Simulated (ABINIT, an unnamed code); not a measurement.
## RbCl (Fm-3m): G0W0 with ABINIT, start to end

How does a plane-wave GW calculation on RbCl (Fm-3m) run from the first input to the gap?

Method: LDA and many-body steps on it, plane waves, in ABINIT 10.8.3.

The database entry behind the starting cell differs from later determinations by our own check (about 0.5 % short), so it need not match the best structure at ambient conditions.

## (1) The starting structure

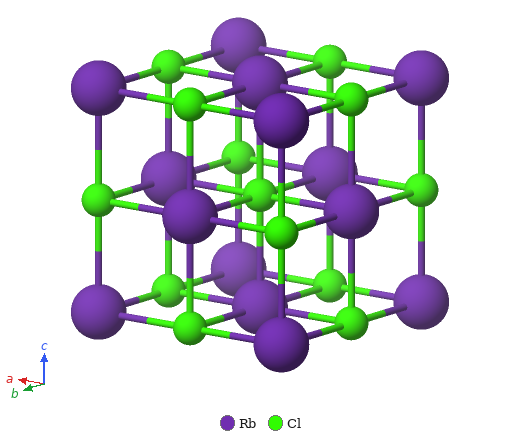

Start, viewed from a free direction; rubidium purple, chlorine green. This picture shows the conventional cell, with its axes. Some periodic images of atoms are drawn too.

The cell and positions come from the Crystallography Open Database and are kept as given unless a step says otherwise.

## (2) Ground state

This step: ABINIT 10.8.3; DFT, LDA, plane waves, norm-conserving pseudopotentials.

The ground-state density comes first.

run.abi reads:

```
acell 3*1.0 Angstrom
rprim 
  -0.000000000000 3.274000000000 3.274000000000
  3.274000000000 0.000000000000 3.274000000000
  3.274000000000 3.274000000000 -0.000000000000
ntypat 2
znucl 37 17
natom 2
typat 1 2
xred 
  0.000000000000 0.000000000000 0.000000000000
  0.500000000000 0.500000000000 0.500000000000
pp_dirpath "pseudos"
pseudos "Rb.upf, Cl.upf"
ecut 24
ngkpt 6 6 6
nshiftk 1
shiftk 0 0 0
kptopt 1
chksymbreak 0
nband 13
occopt 1
tolvrs 1e-10
nstep 60
prtwf 0
optforces 0
optstress 0
indata_prefix "in"
outdata_prefix "out"
tmpdata_prefix "tmp"
```

Command:

```bash
> OMP_NUM_THREADS=1 mpirun -n 4 abinit run.abi > log
```

Numbers of over 12 decimals in the logs are rounded to 6 here.

What it wrote:

```text
.Version 10.8.3 of ABINIT. v10.8.2 released Aug 2026.

 Symmetries : space group Fm -3 m (#225); Bravais cF (face-center cubic)
================================================================================
 Values of the parameters that define the memory need of the present run
     intxc =       0    ionmov =       0      iscf =       7    lmnmax =       6
     lnmax =       6     mgfft =      40  mpssoang =       3    mqgrid =    3001
     natom =       2  nloc_mem =       1    nspden =       1   nspinor =       1
    nsppol =       1      nsym =      48    n1xccc =    2501    ntypat =       2
    occopt =       1   xclevel =       1
-    mband =          13        mffmem =           1         mkmem =           4
       mpw =        2683          nfft =       64000          nkpt =          16
================================================================================
  Rough estimation (10% accuracy) of disk space for files :
================================================================================

--------------------------------------------------------------------------------
------------- Echo of variables that govern the present computation ------------
--------------------------------------------------------------------------------
 -outvars: echo values of preprocessed input variables --------
            acell      1.8897261259E+00  1.8897261259E+00  1.8897261259E+00 Bohr

      chksymbreak           0
             ecut      2.40000000E+01 Hartree
-          fftalg         312

              ixc       -1012
              kpt      0.00000000E+00  0.00000000E+00  0.00000000E+00
                       1.66666667E-01  0.00000000E+00  0.00000000E+00
                       3.33333333E-01  0.00000000E+00  0.00000000E+00
                       5.00000000E-01  0.00000000E+00  0.00000000E+00
                       1.66666667E-01  1.66666667E-01  0.00000000E+00
                       3.33333333E-01  1.66666667E-01  0.00000000E+00
                       5.00000000E-01  1.66666667E-01  0.00000000E+00
                      -3.33333333E-01  1.66666667E-01  0.00000000E+00
                      -1.66666667E-01  1.66666667E-01  0.00000000E+00
   [... 5 further rows ...]
                      -3.33333333E-01  3.33333333E-01  1.66666667E-01
                      -3.33333333E-01  5.00000000E-01  1.66666667E-01
         kptrlatt        6    0    0      0    6    0      0    0    6
          kptrlen      5.24981248E+01
P           mkmem           4
            natom           2
            nband          13
            ngfft          40      40      40
             nkpt          16
            nstep          60
             nsym          48
           ntypat           2
              occ      2.000000  2.000000  2.000000  2.000000  2.000000  2.000000
                       2.000000  2.000000  0.000000  0.000000  0.000000  0.000000
                       0.000000
        optforces           0
        optstress           0
            prtwf           0
            rprim     -0.0000000000E+00  3.2740000000E+00  3.2740000000E+00
[...]
spgroup         225

           tolvrs      1.00000000E-10

             xred      0.0000000000E+00  0.0000000000E+00  0.0000000000E+00
[...]
znucl       37.00000   17.00000

================================================================================

 chkinp: Checking input parameters for consistency.

================================================================================
== DATASET  1 ==================================================================
-   mpi_nproc: 4, omp_nthreads: 1 (-1 if OMP is not activated)

--- !DatasetInfo
iteration_state: {dtset: 1, }
dimensions: {natom: 2, nkpt: 16, mband: 13, nsppol: 1, nspinor: 1, nspden: 1, mpw: 2683, }
cutoff_energies: {ecut:  24.0, pawecutdg:  -1.0, }
electrons: {nelect:   1.60000000E+01, charge:   0.00000000E+00, occopt:   1.00000000E+00, tsmear:   1.00000000E-02, }

 Real(R)+Recip(G) space primitive vectors, cartesian coordinates (Bohr,Bohr^-1):
 R(1)=  0.0000000  6.1869633  6.1869633  G(1)= -0.0808151  0.0808151  0.0808151
 R(2)=  6.1869633  0.0000000  6.1869633  G(2)=  0.0808151 -0.0808151  0.0808151
 R(3)=  6.1869633  6.1869633  0.0000000  G(3)=  0.0808151  0.0808151 -0.0808151
 Unit cell volume ucvol=  4.7365554E+02 bohr^3
 Angles (23,13,12)=  6.00000000E+01  6.00000000E+01  6.00000000E+01 degrees

 getcut: wavevector=  0.0000  0.0000  0.0000  ngfft=  40  40  40
         ecut(hartree)=     24.000   => boxcut(ratio)=   2.07299

--- Pseudopotential description ------------------------------------------------
- Rb Generated using ONCVPSP code by D. R. Hamann
- 37.00000   9.00000  180309                  znucl, zion, pspdat
12 -1012 2 -1 2226                            pspcod,pspxc,lmax,lloc,mmax
     nproj     2     2     2
  pspatm : epsatm=   34.43095479
         --- l  ekb(1:nproj) -->
[...]
pspatm: atomic psp has been read  and splines computed

- Cl Generated using ONCVPSP code by D. R. Hamann
- 17.00000   7.00000  180309                  znucl, zion, pspdat
12 -1012 2 -1 1016                            pspcod,pspxc,lmax,lloc,mmax
     nproj     2     2     2
  pspatm : epsatm=    8.88507506
         --- l  ekb(1:nproj) -->
[...]
2   -2.920207   -0.831515
 pspatm: atomic psp has been read  and splines computed

   6.93056478E+02                                ecore*ucvol(ha*bohr**3)
--------------------------------------------------------------------------------

_setup2: Arith. and geom. avg. npw (full set) are    2660.634    2660.619

================================================================================

--- !BeginCycle
iteration_state: {dtset: 1, }
solver: {iscf: 7, nstep: 60, nline: 4, wfoptalg: 0, }
tolerances: {tolvrs: 1.00E-10, }

     iter   Etot(hartree)      deltaE(h)  residm     vres2
 ETOT  1  -43.624585362381    -4.362E+01 2.396E-02 9.837E+01
 ETOT  2  -43.649243677423    -2.466E-02 6.687E-03 7.240E+00
 ETOT  3  -43.651392970346    -2.149E-03 4.685E-03 7.623E-01
 ETOT  4  -43.651484368947    -9.140E-05 8.762E-04 2.674E-03
 ETOT  5  -43.651484530210    -1.613E-07 4.154E-04 1.780E-04
 ETOT  6  -43.651484546652    -1.644E-08 1.322E-04 6.802E-06
 ETOT  7  -43.651484547195    -5.434E-10 9.170E-05 3.358E-07
 ETOT  8  -43.651484547218    -2.333E-11 7.793E-05 2.143E-09
 ETOT  9  -43.651484547220    -1.556E-12 6.776E-05 1.963E-11

 At SCF step    9       vres2   =  1.96E-11 < tolvrs=  1.00E-10 =>converged.

--- !ResultsGS
iteration_state: {dtset: 1, }
comment   : Summary of ground state results
lattice_vectors:
- [ -0.0000000,   6.1869633,   6.1869633, ]
- [  6.1869633,   0.0000000,   6.1869633, ]
- [  6.1869633,   6.1869633,  -0.0000000, ]
lattice_lengths: [   8.74969,    8.74969,    8.74969, ]
lattice_angles: [ 60.000,  60.000,  60.000, ] # degrees, (23, 13, 12)
lattice_volume:   4.7365554E+02
convergence: {deltae: -1.556E-12, res2:  1.963E-11, residm:  6.776E-05, diffor:  0.000E+00, }
etotal    :  -4.36514845E+01
entropy   :   0.00000000E+00
fermie    :  -5.92517221E-02
cartesian_stress_tensor: null
pressure_GPa: null
xred      :
- [  0.0000E+00,   0.0000E+00,   0.0000E+00, Rb]
- [  5.0000E-01,   5.0000E-01,   5.0000E-01, Cl]
cartesian_forces: null
force_length_stats: {min: null, max: null, mean: null, }

 Integrated electronic density in atomic spheres:
 ------------------------------------------------
 Atom  Sphere_radius  Integrated_density
    1        2.00000          6.01172284
    2        2.00000          5.04743339
================================================================================

 ----iterations are completed or convergence reached----

 Mean square residual over all n,k,spin=   51.396E-08; max=  67.764E-06
 reduced coordinates (array xred) for    2 atoms
       0.000000000000      0.000000000000      0.000000000000
       0.500000000000      0.500000000000      0.500000000000
 rms dE/dt=  0.0000E+00; max dE/dt=  0.0000E+00; dE/dt below (all hartree)
    1       0.000000000000      0.000000000000      0.000000000000
    2       0.000000000000      0.000000000000      0.000000000000

 cartesian coordinates (angstrom) at end:
    1      0.000000     0.000000     0.000000
    2      3.274000     3.274000     3.274000
 length scales=  1.889726125908  1.889726125908  1.889726125908 bohr
              =  1.000000000000  1.000000000000  1.000000000000 angstroms
 prteigrs : about to open file out_EIG
 Fermi (or HOMO) energy (hartree) =  -0.05925   Average Vxc (hartree)=  -0.29840
 Eigenvalues (hartree) for nkpt=  16  k points:
 kpt#   1, nband= 13, wtk=  0.00463, kpt=  0.0000  0.0000  0.0000 (reduced coord)
  -0.93497   -0.49804   -0.34860   -0.34860   -0.34860   -0.05925   -0.05925   -0.05925
   0.10961    0.22437    0.22437    0.22437    0.26264
 prteigrs : prtvol=0 or 1, do not print more k-points.

--- !EnergyTerms
iteration_state     : {dtset: 1, }
comment             : Components of total free energy in Hartree
kinetic             :  1.28551446947545E+01
hartree             :  7.77591042699986E+00
xc                  : -1.15134807934089E+01
Ewald energy        : -2.96324049971406E+01
psp_core            :  1.46320778815660E+00
local_psp           : -2.56623303888465E+01
non_local_psp       :  1.06246872226521E+00
total_energy        : -4.36514845472199E+01
total_energy_eV     : -1.18781740622487E+03
band_energy         : -5.40696724536359E+00

== END DATASET(S) ==============================================================
================================================================================

 -outvars: echo values of variables after computation  --------
           etotal     -4.3651484547E+01
            nband          13
             nkpt          16
          spgroup         225
 [... the other variables as echoed above ...]

 Calculation completed.
```

It took 11 s on 4 MPI ranks of Arm Neoverse N1, shared host; peak memory 0.29 GiB.

Numbers from this step:

* total energy: -1187.8174 eV
* gap: 4.595 eV
* k of the valence top: 0, 0, 0
* k of the conduction bottom: 0, 0, 0
* least direct gap: 4.595 eV

The gap is direct, at Γ.

## (3) Bands along the symmetry lines

Levels along a band path, at the cheap level, show where the edges lie and whether the meshes to come will hold them.

run.abi reads:

```
acell 3*1.0 Angstrom
rprim 
  -0.000000000000 3.274000000000 3.274000000000
  3.274000000000 0.000000000000 3.274000000000
  3.274000000000 3.274000000000 -0.000000000000
ntypat 2
znucl 37 17
natom 2
typat 1 2
xred 
  0.000000000000 0.000000000000 0.000000000000
  0.500000000000 0.500000000000 0.500000000000
pp_dirpath "pseudos"
pseudos "Rb.upf, Cl.upf"
ecut 24
iscf -2
irdden 1
kptopt 0
nkpt 50
kpt 
  0.00000000 0.00000000 0.00000000
  0.06250000 0.00000000 0.06250000
  0.12500000 0.00000000 0.12500000
  0.18750000 0.00000000 0.18750000
  0.25000000 0.00000000 0.25000000
  0.31250000 0.00000000 0.31250000
  0.37500000 0.00000000 0.37500000
  0.43750000 0.00000000 0.43750000
  0.50000000 0.00000000 0.50000000
  0.51562500 0.03125000 0.51562500
  0.53125000 0.06250000 0.53125000
  0.54687500 0.09375000 0.54687500
  0.56250000 0.12500000 0.56250000
  0.57812500 0.15625000 0.57812500
  0.59375000 0.18750000 0.59375000
  0.60937500 0.21875000 0.60937500
  0.62500000 0.25000000 0.62500000
  0.37500000 0.37500000 0.75000000
  0.32812500 0.32812500 0.65625000
  0.28125000 0.28125000 0.56250000
  0.23437500 0.23437500 0.46875000
  0.18750000 0.18750000 0.37500000
  0.14062500 0.14062500 0.28125000
  0.09375000 0.09375000 0.18750000
  0.04687500 0.04687500 0.09375000
  0.00000000 0.00000000 0.00000000
  0.06250000 0.06250000 0.06250000
  0.12500000 0.12500000 0.12500000
  0.18750000 0.18750000 0.18750000
  0.25000000 0.25000000 0.25000000
  0.31250000 0.31250000 0.31250000
  0.37500000 0.37500000 0.37500000
  0.43750000 0.43750000 0.43750000
  0.50000000 0.50000000 0.50000000
  0.50000000 0.46875000 0.53125000
  0.50000000 0.43750000 0.56250000
  0.50000000 0.40625000 0.59375000
  0.50000000 0.37500000 0.62500000
  0.50000000 0.34375000 0.65625000
  0.50000000 0.31250000 0.68750000
  0.50000000 0.28125000 0.71875000
  0.50000000 0.25000000 0.75000000
  0.50000000 0.21875000 0.71875000
  0.50000000 0.18750000 0.68750000
  0.50000000 0.15625000 0.65625000
  0.50000000 0.12500000 0.62500000
  0.50000000 0.09375000 0.59375000
  0.50000000 0.06250000 0.56250000
  0.50000000 0.03125000 0.53125000
  0.50000000 0.00000000 0.50000000
istwfk *1
nband 15
nbdbuf 2
tolwfr 1e-08
nstep 40
prtwf 0
prtvol 0
indata_prefix "in"
outdata_prefix "out"
tmpdata_prefix "tmp"
```

What it wrote:

```text
.Version 10.8.3 of ABINIT. v10.8.2 released Aug 2026.

 Symmetries : space group Fm -3 m (#225); Bravais cF (face-center cubic)
[... echo of the input left out ...]
== DATASET  1 ==================================================================
-   mpi_nproc: 4, omp_nthreads: 1 (-1 if OMP is not activated)

--- !DatasetInfo
iteration_state: {dtset: 1, }
dimensions: {natom: 2, nkpt: 50, mband: 15, nsppol: 1, nspinor: 1, nspden: 1, mpw: 2698, }
cutoff_energies: {ecut:  24.0, pawecutdg:  -1.0, }
electrons: {nelect:   1.60000000E+01, charge:   0.00000000E+00, occopt:   1.00000000E+00, tsmear:   1.00000000E-02, }

 Real(R)+Recip(G) space primitive vectors, cartesian coordinates (Bohr,Bohr^-1):
 R(1)=  0.0000000  6.1869633  6.1869633  G(1)= -0.0808151  0.0808151  0.0808151
 R(2)=  6.1869633  0.0000000  6.1869633  G(2)=  0.0808151 -0.0808151  0.0808151
 R(3)=  6.1869633  6.1869633  0.0000000  G(3)=  0.0808151  0.0808151 -0.0808151
 Unit cell volume ucvol=  4.7365554E+02 bohr^3
 Angles (23,13,12)=  6.00000000E+01  6.00000000E+01  6.00000000E+01 degrees

 getcut: wavevector=  0.0000  0.0000  0.0000  ngfft=  40  40  40
         ecut(hartree)=     24.000   => boxcut(ratio)=   2.07299

--- Pseudopotential description ------------------------------------------------
- Rb Generated using ONCVPSP code by D. R. Hamann
- 37.00000   9.00000  180309                  znucl, zion, pspdat
12 -1012 2 -1 2226                            pspcod,pspxc,lmax,lloc,mmax
     nproj     2     2     2
  pspatm : epsatm=   34.43095479
         --- l  ekb(1:nproj) -->
             0    9.016699   -0.508289
             1    3.217695   -0.387021
             2    1.152608   -1.054299
 pspatm: atomic psp has been read  and splines computed

- Cl Generated using ONCVPSP code by D. R. Hamann
- 17.00000   7.00000  180309                  znucl, zion, pspdat
12 -1012 2 -1 1016                            pspcod,pspxc,lmax,lloc,mmax
     nproj     2     2     2
  pspatm : epsatm=    8.88507506
         --- l  ekb(1:nproj) -->
[...]
pspatm: atomic psp has been read  and splines computed

--------------------------------------------------------------------------------

================================================================================
 prteigrs : about to open file out_EIG
 Non-SCF case, kpt    1 (  0.00000  0.00000  0.00000), residuals and eigenvalues=
  3.47E-09  3.81E-09  4.22E-09  5.66E-09  9.19E-09  3.85E-09  5.97E-09  9.08E-09
  3.64E-09  6.19E-09  9.22E-09  7.84E-09  8.86E-09  3.20E-09  6.06E-09
 -9.3497E-01 -4.9804E-01 -3.4860E-01 -3.4860E-01 -3.4860E-01 -5.9252E-02
 -5.9252E-02 -5.9252E-02  1.0961E-01  2.2437E-01  2.2437E-01  2.2437E-01
[...]
Non-SCF case, kpt    2 (  0.06250  0.00000  0.06250), residuals and eigenvalues=
  3.34E-09  4.70E-09  2.47E-09  5.63E-09  3.55E-09  4.18E-09  3.12E-09  4.97E-09
[...]
5.72E-09  3.57E-09  3.83E-09  7.38E-09  5.36E-09  7.58E-09  1.89E-09  6.44E-09
  6.35E-09  6.02E-09  4.48E-09  8.79E-09  8.92E-09  3.92E-09  8.06E-09
[...]
Non-SCF case, kpt   49 (  0.50000  0.03125  0.53125), residuals and eigenvalues=
[...]
Non-SCF case, kpt   50 (  0.50000  0.00000  0.50000), residuals and eigenvalues=
[...]
-9.3412E-01 -4.9607E-01 -3.5944E-01 -3.5283E-01 -3.5283E-01 -7.1760E-02
 -6.3143E-02 -6.3143E-02  1.5536E-01  2.2607E-01  2.8464E-01  3.0510E-01
[...]
--- !ResultsGS
iteration_state: {dtset: 1, }
comment   : Summary of ground state results
lattice_vectors:
- [ -0.0000000,   6.1869633,   6.1869633, ]
- [  6.1869633,   0.0000000,   6.1869633, ]
- [  6.1869633,   6.1869633,  -0.0000000, ]
lattice_lengths: [   8.74969,    8.74969,    8.74969, ]
lattice_angles: [ 60.000,  60.000,  60.000, ] # degrees, (23, 13, 12)
lattice_volume:   4.7365554E+02
convergence: {deltae:  0.000E+00, res2:  0.000E+00, residm:  9.982E-09, diffor:  0.000E+00, }
etotal    :  -4.36514845E+01
entropy   :   0.00000000E+00
fermie    :  -5.92517221E-02
cartesian_stress_tensor: null
pressure_GPa: null
xred      :
- [  0.0000E+00,   0.0000E+00,   0.0000E+00, Rb]
- [  5.0000E-01,   5.0000E-01,   5.0000E-01, Cl]
cartesian_forces: null
force_length_stats: {min: null, max: null, mean: null, }

 Integrated electronic density in atomic spheres:
 ------------------------------------------------
 Atom  Sphere_radius  Integrated_density
[...]
================================================================================

 ----iterations are completed or convergence reached----

 Mean square residual over all n,k,spin=   58.326E-10; max=  99.821E-10
 reduced coordinates (array xred) for    2 atoms
       0.000000000000      0.000000000000      0.000000000000
       0.500000000000      0.500000000000      0.500000000000

 cartesian coordinates (angstrom) at end:
    1      0.000000     0.000000     0.000000
    2      3.274000     3.274000     3.274000
 length scales=  1.889726125908  1.889726125908  1.889726125908 bohr
              =  1.000000000000  1.000000000000  1.000000000000 angstroms
 prteigrs : about to open file out_EIG
 Eigenvalues (hartree) for nkpt=  50  k points:
 kpt#   1, nband= 15, wtk=  1.00000, kpt=  0.0000  0.0000  0.0000 (reduced coord)
[...]
kpt#   2, nband= 15, wtk=  1.00000, kpt=  0.0625  0.0000  0.0625 (reduced coord)
[...]
kpt#   3, nband= 15, wtk=  1.00000, kpt=  0.1250  0.0000  0.1250 (reduced coord)
[...]
kpt#  49, nband= 15, wtk=  1.00000, kpt=  0.5000  0.0313  0.5313 (reduced coord)
  -0.93412   -0.49613   -0.35938   -0.35289   -0.35265   -0.07172   -0.06370   -0.06328
   0.15634    0.22736    0.28279    0.30609    0.31550    0.36974    0.37040
 kpt#  50, nband= 15, wtk=  1.00000, kpt=  0.5000  0.0000  0.5000 (reduced coord)
  -0.93412   -0.49607   -0.35944   -0.35283   -0.35283   -0.07176   -0.06314   -0.06314
   0.15536    0.22607    0.28464    0.30510    0.31644    0.36966    0.36966

== END DATASET(S) ==============================================================
================================================================================

 -outvars: echo values of variables after computation  --------
            nband          15
             nkpt          50
          spgroup         225
 [... the other variables as echoed above ...]

 Calculation completed.
```

Elapsed: 19 s, on 4 MPI ranks; peak memory 0.27 GiB.

This step gave:

| Quantity | Value |
| --- | --- |
| gap | 4.595 eV |
| k of the valence top | 0, 0, 0 |
| k of the conduction bottom | 0, 0, 0 |
| least direct gap | 4.595 eV |

The gap is 4.595 eV, as in the run before at this level.

Electronic bands along the path, in eV, zero at the top of the highest filled band; v1 is the highest filled band, c1 the lowest empty one:

```csv
point,v4,v3,v2,v1,c1,c2,c3,c4
Γ,-7.87,0.00,0.00,0.00,4.59,7.72,7.72,7.72
X,-7.99,-0.34,-0.11,-0.11,5.84,7.76,9.36,9.91
U,-7.94,-0.44,-0.30,-0.24,6.60,8.39,8.79,9.54
jump to K,-7.94,-0.44,-0.30,-0.24,6.60,8.39,8.79,9.54
Γ,-7.87,0.00,0.00,0.00,4.59,7.72,7.72,7.72
L,-7.85,-0.96,-0.37,-0.37,7.38,7.69,9.98,9.98
W,-7.86,-0.49,-0.26,-0.26,7.34,7.34,9.06,9.17
X,-7.99,-0.34,-0.11,-0.11,5.84,7.76,9.36,9.91
```

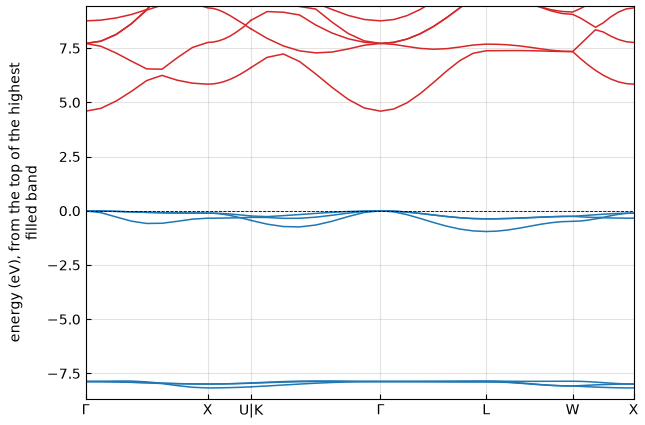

Electronic bands along the path; lines of filled and empty bands in two colours.

(Part 1 of 2 ends here.)

[Paths, hosts, dates, memory and timing lines, banners, echoed tables and standing remarks are left out of the program output.]

[Logs are printed without paths, hosts, clocks, repeated set-up lines and the standing remarks that a program may print on its own settings, such as how far it seeks lower states.]

[Runs of the session that timed out or met a known fault of the program may be left out.]

[Hosts, paths, dates, database ids (printed as entryN), source tags and the programs' standing remarks are cut or masked in the printed files.]

[G0W0 gaps are taken among the corrected bands and points alone; a level outside them can change the order at an edge.]

[Where the unnamed code stands beside ABINIT at settings called matched, ABINIT's density can come from a denser mesh and the files from another edition; pairs whose starting gaps differed by over 0.03 eV were left out, so agreement reads better than it is.]
